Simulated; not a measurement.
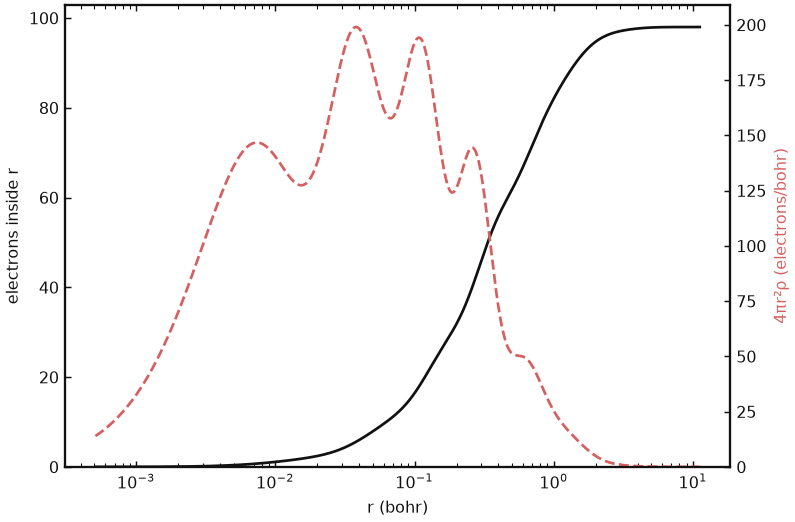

System: the Es⁺ ion, configuration [Rn] 5f11 7s1. The calculation used the in-house radial solver at this level: scalar-relativistic Kohn-Sham, LDA (Slater exchange, Perdew-Wang correlation), spin-unpolarised, spherical densities, finite nucleus.

```
Z 99
configuration [Rn] 5f11 7s1
relativity scalar-relativistic
functional lda,pw
spin unpolarised
nucleus finite rms 5.8505 fm
c 137.035999084
```

The plot shows the number of electrons inside radius r (solid) and the radial density 4πr²ρ (dashed).

Q: Read the plot.

Answer: The count levels off at 98 electrons. Half of them lie within 0.326 bohr, 90 % within 1.31 bohr and 99 % within 2.94 bohr. The radial density has minima at 0.0154, 0.0669 and 0.186 bohr, where the count stands at 1.8, 10.7 and 30.2; these part the shells that the density resolves.

Run time: the run behind this took 0.24 s on one thread (processor not recorded).
